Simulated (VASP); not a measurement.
# NiPS3 with PBEsol + D3(BJ) + U: from relaxation to properties, part 5 of 8

What structure and properties does PBEsol + D3(BJ) + U give NiPS3, and how near are they to the measured ones? Left out of this account: 1 further run (relaxation: it shows nothing beyond the runs told). The start is a computed cell from the Materials Project.

VASP 6.6.1; PBEsol with D3(BJ), DFT+U (Ni d 4 eV), spin-polarised from a ferromagnetic start; plane waves and PAW (Ni, P, S).

Still holding for the runs below: The magnetic state follows from one typed start and may not be the lowest. Experiment finds antiferromagnetic order in this phase (below 156 K, arxiv:2004.05403), so this ferromagnetic run describes another state. The valence top and the conduction bottom belong to opposite spins.

So far, gap on the k-mesh (eV): step 2 (relaxing cell and atoms (PBEsol + D3(BJ) + U)) 0.676; step 3 (second relaxation) 0.673; step 4 (single point with fields (PBEsol + D3(BJ) + U)) 0.673.

## (5) Band structure (PBEsol + D3(BJ) + U)

The mesh alone shows little of the dispersion and can miss band extrema, so KPOINTS_OPT adds a path through the symmetry points after the self-consistent cycle.

INCAR reads:

```
SYSTEM = NiPS3
PREC = Accurate
ENCUT = 400
EDIFF = 1E-06
NELM = 100
ISMEAR = 0
SIGMA = 0.05
LREAL = .FALSE.
ALGO = Normal
GGA = PS
IVDW = 12
NBANDS = 62
ISPIN = 2
MAGMOM = 1.386 1.386 0.011 0.011 0.117 0.117 0.118 0.118 0.117 0.117
LDAU = .TRUE.
LDAUTYPE = 2
LDAUL = 2 -1 -1
LDAUU = 4 0 0
LDAUJ = 0 0 0
LDAUPRINT = 1
LASPH = .TRUE.
LMAXMIX = 4
LORBIT = 11
LWAVE = .FALSE.
LCHARG = .FALSE.
KPAR = 8
```

POSCAR reads:

```
NiPS3
1.0
    2.8453685117     -4.9274063085     -0.0028775339
    2.8453685117      4.9274063085     -0.0028775339
   -1.8902062692      0.0000000000      6.0093561760
Ni P S
2 2 6
Direct
    0.3329366591      0.6670633409      0.0000000000
    0.6670633409      0.3329366591      0.0000000000
    0.0613380312      0.0613380312      0.1794464306
    0.9386619688      0.9386619688      0.8205535694
    0.0846527377      0.4343018922      0.2524713708
    0.5656981078      0.9153472623      0.7475286292
    0.2642063195      0.2642063195      0.7472822922
    0.7357936805      0.7357936805      0.2527177078
    0.4343018922      0.0846527377      0.2524713708
    0.9153472623      0.5656981078      0.7475286292
```

KPOINTS reads:

```
Automatic mesh
0
Gamma
5 5 4
0 0 0
```

KPOINTS_OPT reads:

```
Line mode
12
Line-mode
Reciprocal
  0.00000000   0.00000000   0.00000000 GAMMA
 -0.33336442  -0.33336442   0.05555780 Y

 -0.33336442  -0.33336442   0.05555780 Y
 -0.38320851  -0.38320851   0.42216489 F

 -0.38320851  -0.38320851   0.42216489 F
 -0.28352034  -0.28352034   0.68895071 H

 -0.28352034  -0.28352034   0.68895071 H
  0.00000000   0.00000000   0.50000000 Z

  0.00000000   0.00000000   0.50000000 Z
 -0.50000000   0.50000000   0.50000000 I

 -0.50000000   0.50000000   0.50000000 I
 -0.61679149   0.38320851   0.57783511 F1

 -0.71647966   0.28352034   0.31104929 H1
 -0.66663558   0.33336442  -0.05555780 Y1

 -0.66663558   0.33336442  -0.05555780 Y1
 -0.50000000   0.50000000   0.00000000 X

 -0.50000000   0.50000000   0.00000000 X
  0.00000000   0.00000000   0.00000000 GAMMA

  0.00000000   0.00000000   0.00000000 GAMMA
 -0.50000000   0.00000000   0.00000000 N

 -0.50000000   0.00000000   0.50000000 M
  0.00000000   0.00000000   0.00000000 GAMMA
```

PAW data sets: Ni, P and S (PBE family, release 64).

Command:

```
$ mpirun -np 8 vasp_std
```

What it wrote:

```text
[... set-up lines as in an earlier step ...]
 entering main loop
       N       E                     dE             d eps       ncg     rms          rms(c)
DAV:   1     0.433371606948E+03    0.43337E+03   -0.22066E+04  8184   0.842E+02
DAV:   2     0.576774740017E+01   -0.42760E+03   -0.38730E+03  8688   0.230E+02
DAV:   3    -0.477649439834E+02   -0.53533E+02   -0.50840E+02  9700   0.881E+01
DAV:   4    -0.495834729831E+02   -0.18185E+01   -0.18063E+01  9920   0.174E+01
DAV:   5    -0.496249771082E+02   -0.41504E-01   -0.41468E-01 10348   0.268E+00    0.305E+01
DAV:   6    -0.501168060402E+02   -0.49183E+00   -0.20438E+01 10580   0.659E+01    0.277E+01
DAV:   7    -0.489037952285E+02    0.12130E+01   -0.81634E+00 10418   0.478E+01    0.140E+01
DAV:   8    -0.492977460198E+02   -0.39395E+00   -0.11347E+00 11160   0.585E+00    0.681E+00
DAV:   9    -0.491574553624E+02    0.14029E+00   -0.34192E-01 10528   0.117E+01    0.137E+00
DAV:  10    -0.491672961782E+02   -0.98408E-02   -0.12222E-01 12368   0.283E+00    0.695E-01
DAV:  11    -0.491705038927E+02   -0.32077E-02   -0.28236E-02 10750   0.105E+00    0.375E-01
DAV:  12    -0.491708190000E+02   -0.31511E-03   -0.20279E-03 11224   0.542E-01    0.162E-01
DAV:  13    -0.491709542486E+02   -0.13525E-03   -0.50654E-04 11466   0.111E-01    0.102E-01
DAV:  14    -0.491710523651E+02   -0.98117E-04   -0.66129E-05 12016   0.535E-02    0.537E-02
DAV:  15    -0.491710896213E+02   -0.37256E-04   -0.32474E-05 11322   0.123E-01    0.134E-02
DAV:  16    -0.491710949826E+02   -0.53614E-05   -0.38631E-05  9852   0.256E-02    0.730E-03
DAV:  17    -0.491710953589E+02   -0.37630E-06   -0.96049E-07  5858   0.563E-03
   1 F= -.52088505E+02 E0= -.52088505E+02  d E =-.418908E-17  mag=     4.0000
 Start KPOINTS_OPT (optional k-point list driver)
k-point batch [1-33\132]
       N       E                     dE             ncg
DAV:   1     0.162683001132E+05   -0.21899E+05     8184
DAV:   2     0.253228287805E+04   -0.13736E+05     8758
DAV:   3     0.778804139818E+03   -0.17535E+04     9582
DAV:   4     0.721374380868E+03   -0.57430E+02    10072
DAV:   5     0.720241263672E+03   -0.11331E+01    10456
DAV:   6     0.720201251688E+03   -0.40012E-01    10154
DAV:   7     0.720199034414E+03   -0.22173E-02    12200
DAV:   8     0.720198990910E+03   -0.43504E-04     9260
DAV:   9     0.720198988011E+03   -0.28989E-05     7712
DAV:  10     0.720198987844E+03   -0.16717E-06     6516
[...]
k-point batch [100-132\132]
       N       E                     dE             ncg
DAV:   1     0.162288137099E+05   -0.37869E+04     8184
DAV:   2     0.251900270890E+04   -0.13710E+05     8734
DAV:   3     0.775718463286E+03   -0.17433E+04     9760
DAV:   4     0.718644507762E+03   -0.57074E+02     9776
DAV:   5     0.717524678900E+03   -0.11198E+01    10466
DAV:   6     0.717487518570E+03   -0.37160E-01     9866
DAV:   7     0.717485422488E+03   -0.20961E-02    12114
DAV:   8     0.717485377429E+03   -0.45058E-04     8994
DAV:   9     0.717485374603E+03   -0.28261E-05     7498
DAV:  10     0.717485374445E+03   -0.15818E-06     6186
```

It took 2.3 min on 8 MPI ranks of Intel Xeon 6975P-C (Granite Rapids), shared host; peak memory 6.1 GiB.

From OUTCAR (step 5):

```text
   k-points           NKPTS =     33   k-points in BZ     NKDIM =     33   number of bands    NBANDS=     62

   NELECT =      66.0000    total number of electrons

atom =   1  type =  1  l = 2

 onsite density matrix

spin component  1

  0.9648  0.0217 -0.0000  0.0000 -0.0000
  0.0217  0.9869  0.0000 -0.0000 -0.0000
 -0.0000  0.0000  0.9591 -0.0000 -0.0001
  0.0000 -0.0000 -0.0000  0.9872 -0.0217
 -0.0000 -0.0000 -0.0001 -0.0217  0.9648

spin component  2

  0.7620 -0.2826 -0.0000 -0.0000  0.0000
 -0.2826  0.4991 -0.0000  0.0000  0.0000
 -0.0000 -0.0000  0.9521 -0.0004  0.0002
 -0.0000  0.0000 -0.0004  0.5038  0.2798
  0.0000  0.0000  0.0002  0.2798  0.7638

 occupancies and eigenvectors

  o =  0.3189  v =  0.0000  0.0000  0.0000  0.0000  0.0000  0.5377  0.8431  0.0000  0.0000 -0.0000      0.0000  0.0000  0.0000  0.0000  0.0000  0.0000  0.0000  0.0000  0.0000  0.0000
  o =  0.3253  v =  0.0000  0.0000  0.0000  0.0000  0.0000  0.0000  0.0000 -0.0007 -0.8430  0.5379      0.0000  0.0000  0.0000  0.0000  0.0000  0.0000  0.0000  0.0000  0.0000  0.0000
  o =  0.9422  v =  0.0000  0.0000  0.0000  0.0000  0.0000 -0.8431  0.5377  0.0000  0.0000 -0.0000      0.0000  0.0000  0.0000  0.0000  0.0000  0.0000  0.0000  0.0000  0.0000  0.0000
  o =  0.9423  v =  0.0000  0.0000  0.0000  0.0000  0.0000  0.0000  0.0000 -0.0093 -0.5379 -0.8430      0.0000  0.0000  0.0000  0.0000  0.0000  0.0000  0.0000  0.0000  0.0000  0.0000
  o =  0.9516  v = -0.8528  0.5222 -0.0000  0.0000 -0.0000  0.0000  0.0000  0.0000  0.0000  0.0000      0.0000  0.0000  0.0000  0.0000  0.0000  0.0000  0.0000  0.0000  0.0000  0.0000
  o =  0.9516  v =  0.0000 -0.0000  0.0095  0.5200  0.8541  0.0000  0.0000  0.0000  0.0000  0.0000      0.0000  0.0000  0.0000  0.0000  0.0000  0.0000  0.0000  0.0000  0.0000  0.0000
  o =  0.9521  v =  0.0000  0.0000  0.0000  0.0000  0.0000  0.0000 -0.0000  1.0000 -0.0057 -0.0075      0.0000  0.0000  0.0000  0.0000  0.0000  0.0000  0.0000  0.0000  0.0000  0.0000
  o =  0.9591  v =  0.0000  0.0000  1.0000 -0.0047 -0.0083  0.0000  0.0000  0.0000  0.0000  0.0000      0.0000  0.0000  0.0000  0.0000  0.0000  0.0000  0.0000  0.0000  0.0000  0.0000
  o =  1.0002  v = -0.5222 -0.8528  0.0000 -0.0000  0.0000  0.0000  0.0000  0.0000  0.0000  0.0000      0.0000  0.0000  0.0000  0.0000  0.0000  0.0000  0.0000  0.0000  0.0000  0.0000
  o =  1.0004  v =  0.0000 -0.0000 -0.0002  0.8541 -0.5201  0.0000  0.0000  0.0000  0.0000  0.0000      0.0000  0.0000  0.0000  0.0000  0.0000  0.0000  0.0000  0.0000  0.0000  0.0000

atom =   2  type =  1  l = 2

 onsite density matrix

spin component  1

spin component  2

 occupancies and eigenvectors

 E-fermi :   6.5076

 spin component 1
 k-point     1 :       0.0000    0.0000    0.0000
  band No.  band energies     occupation
    ...
     31       4.8451      1.00000
     32       5.1207      1.00000
     33       5.2506      1.00000
     34       5.8837      1.00000
     35       5.9503      1.00000
     36       8.7634      0.00000
     37       8.9967      0.00000
     38       9.2451      0.00000
     39       9.5426      0.00000
     40      10.1497      0.00000
    ...

 k-point     2 :       0.2000   -0.0000    0.0000
  band No.  band energies     occupation
    ...
     31       4.7189      1.00000
     32       5.1325      1.00000
     33       5.1699      1.00000
     34       5.3817      1.00000
     35       5.7270      1.00000
     36       9.0472      0.00000
     37       9.1822      0.00000
     38       9.5969      0.00000
     39       9.6574      0.00000
     40      10.0984      0.00000
    ...

 Edisp (eV)   -2.91741

  Total      -0.02143    -0.02043    -0.02214     0.00000     0.00000    -0.00276
  in kB      -0.20381    -0.19427    -0.21060     0.00000     0.00000    -0.02630
  external pressure =       -0.20 kB  Pullay stress =        0.00 kB

 POSITION                                       TOTAL-FORCE (eV/Angst)
 -----------------------------------------------------------------------------------
      2.84537      1.64638     -0.00288         0.000000      0.000293     -0.000000
      2.84537     -1.64638     -0.00288         0.000000     -0.000293     -0.000000
      0.00987      0.00000      1.07800         0.001912      0.000000     -0.005484
      3.79066      0.00000      4.92560        -0.001912      0.000000      0.005484
      0.99939      1.72286      1.51570         0.001905     -0.001548      0.002935
      2.80114      1.72286      4.48790        -0.001905     -0.001548     -0.002935
      0.09101      0.00000      4.48916        -0.005229      0.000000     -0.003166
      3.70952      0.00000      1.51444         0.005229      0.000000      0.003166
      0.99939     -1.72286      1.51570         0.001905      0.001548      0.002935
      2.80114     -1.72286      4.48790        -0.001905      0.001548     -0.002935
 -----------------------------------------------------------------------------------
    total drift:                               -0.000000      0.000000      0.000000

  FREE ENERGIE OF THE ION-ELECTRON SYSTEM (eV)
  ---------------------------------------------------
  free  energy   TOTEN  =       -52.0885051791 eV

  energy  without entropy=      -52.0885051791  energy(sigma->0) =      -52.08850518

[... 10 parts as in an earlier step ...]

[... 12 further parts left out ...]
```

Numbers from this step:

- bands: 62
- Fermi energy: 6.508 eV
- pressure: -0.02029 GPa
- moment of the cell, from the last line of the log: 4 μB
- least gap on mesh and path: 0.5446 eV
- least direct gap on mesh and path: 1.781 eV
- valence top at k: -0.3288, -0.3288, 0.5677

Spin up. The electronic bands at the labelled points (eV, zero at the valence-band top; v1 is the highest filled band, c1 the lowest empty one):

| point | v4 | v3 | v2 | v1 | c1 | c2 | c3 | c4 |
| --- | --- | --- | --- | --- | --- | --- | --- | --- |
| Γ | -1.23 | -1.10 | -0.47 | -0.40 | 2.41 | 2.64 | 2.89 | 3.19 |
| Y | -1.38 | -1.24 | -0.62 | -0.19 | 1.60 | 2.04 | 2.81 | 3.06 |
| F | -1.52 | -1.22 | -1.08 | -0.20 | 1.86 | 2.06 | 2.85 | 3.17 |
| H | -1.54 | -0.55 | -0.46 | -0.14 | 1.87 | 2.06 | 2.69 | 2.96 |
| Z | -1.34 | -1.20 | -0.39 | -0.28 | 2.43 | 2.78 | 2.96 | 3.48 |
| I | -1.99 | -1.12 | -0.68 | -0.65 | 2.21 | 2.44 | 3.07 | 3.63 |
| F1 | -1.52 | -1.22 | -1.08 | -0.20 | 1.86 | 2.06 | 2.85 | 3.17 |
| jump to H1 | -1.54 | -0.55 | -0.46 | -0.14 | 1.87 | 2.06 | 2.69 | 2.96 |
| Y1 | -1.38 | -1.24 | -0.62 | -0.19 | 1.60 | 2.04 | 2.81 | 3.06 |
| X | -1.46 | -0.85 | -0.35 | -0.16 | 2.14 | 2.14 | 3.06 | 3.24 |
| Γ | -1.23 | -1.10 | -0.47 | -0.40 | 2.41 | 2.64 | 2.89 | 3.19 |
| N | -1.44 | -1.06 | -0.83 | -0.41 | 2.20 | 2.52 | 2.94 | 3.45 |
| jump to M | -1.68 | -1.23 | -0.41 | -0.34 | 2.09 | 2.18 | 3.02 | 3.50 |
| Γ | -1.23 | -1.10 | -0.47 | -0.40 | 2.41 | 2.64 | 2.89 | 3.19 |

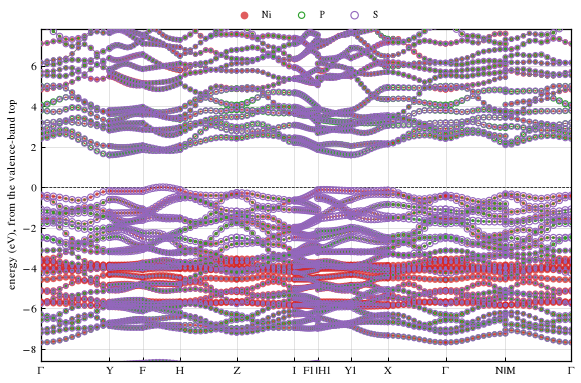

Electronic bands along the path; dots are coloured as in the legend, and their area grows with the weight.

Spin down. The electronic bands at the labelled points (eV, zero at the valence-band top; v1 is the highest filled band, c1 the lowest empty one):

| point | v4 | v3 | v2 | v1 | c1 | c2 | c3 | c4 |
| --- | --- | --- | --- | --- | --- | --- | --- | --- |
| Γ | -2.28 | -1.56 | -1.02 | -0.95 | 0.85 | 1.13 | 1.36 | 1.44 |
| Y | -1.97 | -1.78 | -1.57 | -1.05 | 0.81 | 1.07 | 1.28 | 1.58 |
| F | -2.20 | -2.01 | -1.50 | -1.24 | 0.66 | 1.04 | 1.15 | 1.57 |
| H | -2.03 | -1.79 | -1.51 | -1.20 | 0.67 | 1.34 | 1.41 | 1.70 |
| Z | -2.27 | -1.51 | -1.13 | -1.10 | 0.84 | 1.16 | 1.41 | 1.48 |
| I | -2.40 | -1.74 | -1.62 | -1.39 | 0.69 | 0.87 | 1.35 | 1.37 |
| F1 | -2.20 | -2.01 | -1.50 | -1.24 | 0.66 | 1.04 | 1.15 | 1.57 |
| jump to H1 | -2.03 | -1.79 | -1.51 | -1.20 | 0.67 | 1.34 | 1.41 | 1.70 |
| Y1 | -1.97 | -1.78 | -1.57 | -1.05 | 0.81 | 1.07 | 1.28 | 1.58 |
| X | -1.97 | -1.90 | -1.76 | -1.23 | 0.55 | 1.02 | 1.65 | 1.71 |
| Γ | -2.28 | -1.56 | -1.02 | -0.95 | 0.85 | 1.13 | 1.36 | 1.44 |
| N | -1.95 | -1.70 | -1.65 | -1.32 | 0.62 | 0.96 | 1.27 | 1.48 |
| jump to M | -2.03 | -1.76 | -1.70 | -1.54 | 0.67 | 0.82 | 1.53 | 1.72 |
| Γ | -2.28 | -1.56 | -1.02 | -0.95 | 0.85 | 1.13 | 1.36 | 1.44 |

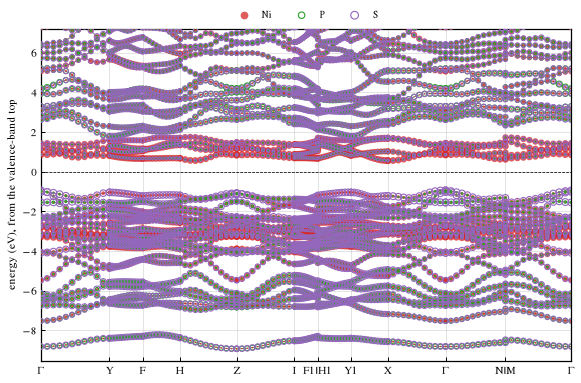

Electronic bands along the path; dots are coloured as in the legend, and their area grows with the weight.

The path lowers the gap by 0.13 eV against the mesh alone, so a band edge lies off the mesh.

Spin up: On this path the gap is indirect, 1.60 eV, with the valence top between F and H and the conduction bottom at Y. The least direct gap is 1.78 eV. Spin down: On this path the gap is indirect, 1.50 eV, with the valence top at Γ and the conduction bottom at X. The least direct gap is 1.78 eV.

(Part 5 of 8 ends here.)

[Lines on the potential files, build, host, timing and source positions are cut from VASP's logs without a mark.]

[Logs are printed without paths, hosts, clocks, repeated set-up lines and the standing remarks that a program may print on its own settings, such as how far it seeks lower states.]

[Hosts, paths, dates, database ids (printed as entryN), source tags and the programs' standing remarks are cut or masked in the printed files.]

[A measured line is paired with the nearest computed mode of its activity, which favours agreement.]

[In band tables of VASP the shares of atoms and orbitals are scaled to a sum of 1 inside the atoms' spheres.]
